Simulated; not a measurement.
# AlP+ (sextet): inputs that go wrong

3 inputs are run for AlP+ (sextet) as typed; the log has to tell whether the result can be used and what must change.

The runs use an electronic-structure code, Gaussian basis; the settings change from run to run.

15 further runs of the same task are left out: 7 for a known fault of the program, 1 that didn't finish, 7 set aside as unsound or not needed.

**1. The geometry**

The geometry is a PBE0/def2-TZVP stationary point (not a proven minimum) of the parent state, kept for this charge and spin.

2 atoms, charge 1, spin multiplicity 6.

Atoms are counted from 1 here; the program's logs count them from 0.

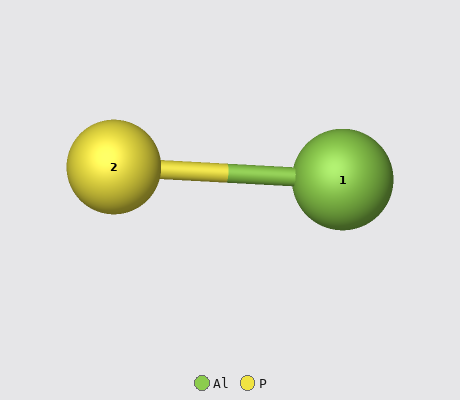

The geometry (aluminium green, phosphorus yellow); atoms are numbered from 1 in the order of the file.

As a file:

```xyz
2
charge 1, multiplicity 6
Al    0.0000    0.0000    0.0000
P     0.0000    0.0000    2.4598
```

**2. Attempt 1**

The input, in.yaml:

```yaml
crystal:
  periodic: [false, false, false]
  atoms:
    - {symbol: Al, position_ang: [0.000000, 0.000000, 0.000000]}
    - {symbol: P, position_ang: [0.000000, 0.000000, 2.459800]}
basis:
  gaussian: {orbitals: "6-31++G**"}
total_charge: 1
magnetization: {spin_polarized: false, initial_magnetization: 5}
correlation: {method: sc_nevpt2, electrons: outside_noble_gas, active_space: {window: {electrons: 5, orbitals: 7}}}
multiplicity: 3
```

Launch:

```console
> dft run in.yaml --threads 1 --pin off --events-out ev --progress --plain --max-ram 2393MiB
```

Log:

```text
Error: YAML parse error: error: line 11 column 1: unknown field `multiplicity`, expected one of crystal, accuracy, basis, kpoints, hamiltonian, magnetization, projection, total_charge, correlation, batch, efield, external_charges, scf, relax, neb, saddle, md, ramp, phonons, dielectric, real_time, elastic, magnetic_configurations, gw, evaluate, workflow, output, checkpoint, execution
  --> <input>:11:1
   |
 9 | magnetization: {spin_polarized: false, initial_magnetization: 5}
10 | correlation: {method: sc_nevpt2, electrons: outside_noble_gas, ac…
11 | multiplicity: 3
   | ^ unknown field `multiplicity`, expected one of crystal, accuracy, basis, kpoints, hamiltonian, magnetization, projection, total_charge, correlation, batch, efield, external_charges, scf, relax, neb, saddle, md, ramp, phonons, dielectric, real_time, elastic, magnetic_configurations, gw, evaluate, workflow, output, checkpoint, execution
```

It took 0.03 s on 1 thread of Arm Neoverse V2, shared host.

**Diagnosis.** The run was refused. The input holds a key that the program doesn't read here. Fix: remove it or spell it as the reference does.

**3. Attempt 2**

The input, in.yaml:

```yaml
crystal:
  periodic: [false, false, false]
  atoms:
    - {symbol: Al, position_ang: [0.000000, 0.000000, 0.000000]}
    - {symbol: P, position_ang: [0.000000, 0.000000, 2.459800]}
basis:
  gaussian: {orbitals: def2-mTZVP}
total_charge: 1
correlation: {method: sc_nevpt2, electrons: outside_noble_gas, active_space: {window: {electrons: 7, orbitals: 7}}}
magnetization: {spin_polarized: true, initial_magnetization: 5}
```

The command is unchanged.

Log:

```text
Error: invalid value for `correlation.active_space`: it starts from restricted Hartree–Fock orbitals; set hamiltonian.xc: hf without magnetization.spin_polarized
```

It took 0.03 s on 1 thread of Arm Neoverse V2, shared host.

Diagnosis: The run was refused. An active space is asked on unrestricted orbitals. Fix: drop spin_polarized: true.

**4. Attempt 3**

The input, in.yaml:

```yaml
crystal:
  periodic: [false, false, false]
  atoms:
    - {symbol: Al, position_ang: [0.000000, 0.000000, 0.000000]}
    - {symbol: P, position_ang: [0.000000, 0.000000, 2.459800]}
basis:
  gaussian: {orbitals: def2-SVPD, point_charges: [{charge: -0.50, position_ang: [4.219, 0.107, -0.554]}]}
total_charge: 1
magnetization: {spin_polarized: false, initial_magnetization: 5}
correlation: {method: sc_nevpt2, electrons: all, active_space: {window: {electrons: 2, orbitals: 1}}}
scf: {lower_state_search: off}
```

The command is unchanged.

Log:

```text
Functional definition: HF
  name "HF"
  cite "Fock, Z. Phys. 61, 126 (1930) doi:10.1007/BF01340294"
  parent pbe
  exchange = exact_x
  correlation = 0
these checks for a lower state are left out or cut short: stability, starts, cluster_reference, orbital_swaps, neighbouring_geometries, increment
427 factors; integrals over basis functions are off by at most 8.1e-4 eV
mean field evaluation 1: about -15839.6168 eV, gradient 6.7e0 eV
mean field evaluation 2: about -15839.6582 eV, gradient 6.7e0 eV
mean field evaluation 4: about -15840.3541 eV, gradient 5.7e-1 eV
mean field evaluation 8: about -15840.3668 eV, gradient 2.5e-1 eV
mean field -15840.36879115 eV, -582.1228160872 hartree, gradient 3.1e-6 eV, S^2 8.750000; 0 other end points of the search recorded, 0 dependent functions left out
reference -15840.36879115 eV, -582.1228160872 hartree; 16, 11 occupied and 32, 37 virtual orbitals, 427 factors
Error: 2 electrons in 1 orbitals form no window around the highest filled level of the reference
```

It took 0.27 s on 1 thread of Arm Neoverse V2, shared host.

**Diagnosis.** The run stopped with an error. The active window can't be built from these electrons and orbitals. Cure: choose counts that fit the spin, the electrons and the basis.

**5. How the runs ended**

| attempt | level | ended | cause | time |
| --- | --- | --- | --- | --- |
| 1 | NEVPT2(5,7)/6-31++G** | refused | the input holds a key that the program doesn't read here | 0.03 s |
| 2 | NEVPT2(7,7)/def2-mTZVP | refused | an active space is asked on unrestricted orbitals | 0.03 s |
| 3 | NEVPT2(2,1)/def2-SVPD | stopped by an error | the active window can't be built from these electrons and orbitals | 0.27 s |

2 refused, 1 stopped by an error.
